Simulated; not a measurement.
# Atoms in TaN

TaN in the orthorhombic space group Ibam, a = 4.390 Å, b = 8.872 Å and c = 4.309 Å. This is the relaxed structure, by PBEsol.

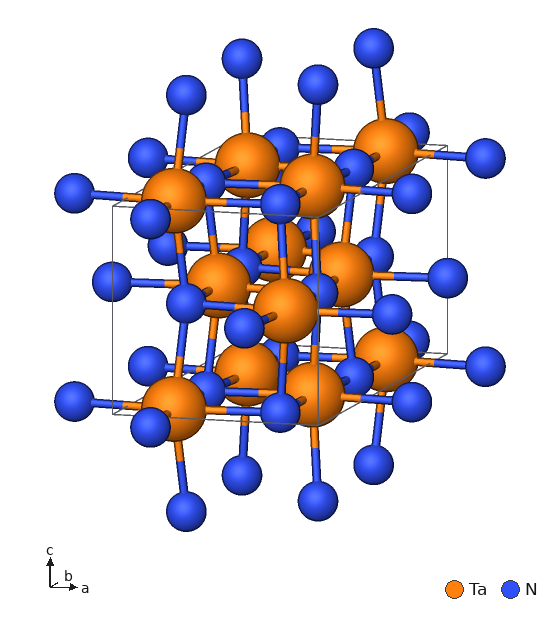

Thin lines mark the conventional cell. Atoms beyond the cell are drawn where they complete the neighbours of those inside.

Around each Ta lie six N, at the corners of a distorted octahedron, 2.18–2.24 Å away. The TaN₆ octahedra share edges and corners with one another. Each N is bound to six Ta. Taken together, the bonds run through the whole crystal in three dimensions.

The conventional cell holds 8 formula units in 167.8 Å³, which makes a density of 15.43 g/cm³.

The run (cell relaxation, PBEsol, TaN, 8 atoms, k-mesh 12×12×12, cutoff 420 eV) took 2.6 min on 4 threads of Arm Neoverse V1, shared host.
